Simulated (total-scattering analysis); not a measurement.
# Cu₃Au-type Cu₃Au on heating

500 atoms of Cu₃Au-type Cu₃Au were heated step by step at zero pressure. The method: classical molecular dynamics, EAM universal-3 functions (Foiles, Baskes and Daw, Phys. Rev. B 33, 7983 (1986)). Each point is an average over 5.2 ps; the energy holds the mean potential energy and 3/2 kT of motion.

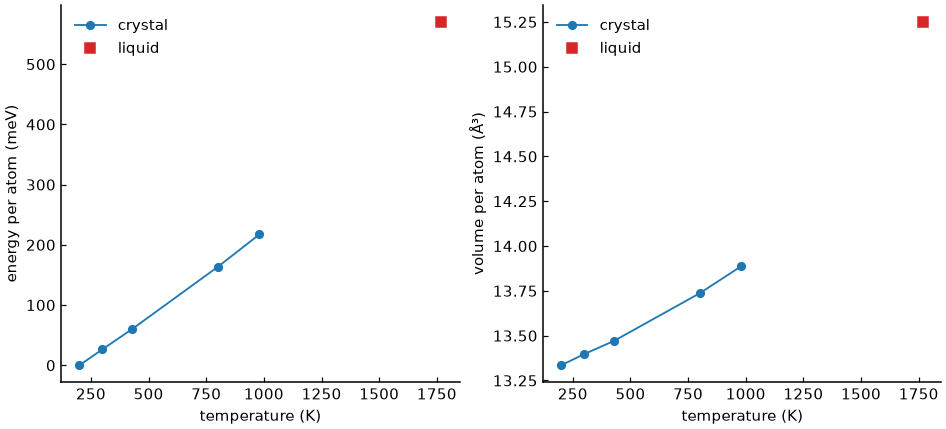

In the crystal the energy rises in a nearly straight line. Up to 430 K its slope is 3.05 k per atom (k is Boltzmann's constant). Classical mechanics gives 3 k for atoms on harmonic springs, half in motion and half in the springs: the rule of Dulong and Petit. Quantum effects, which this run leaves out, would lower it at low temperature. The volume per atom grows with it. A straight line up to 430 K means a linear expansion coefficient of 15 × 10⁻⁶ per K (a third of the relative slope of the volume). That is this potential's value, not a measured one. The crystal still holds at 980 K, and the run at 1770 K is liquid. A periodic crystal has no surface where melting could begin and overheats, so these runs only say that the potential's melting point lies below 1770 K.

Unless a measurement is named, the values are calculated.

Cost of the run (LAMMPS, dynamics of 29010 steps in all, Cu3Au, 500 atoms): 15 s of wall time on 1 thread of Intel Xeon 6975P-C (Granite Rapids), shared host.
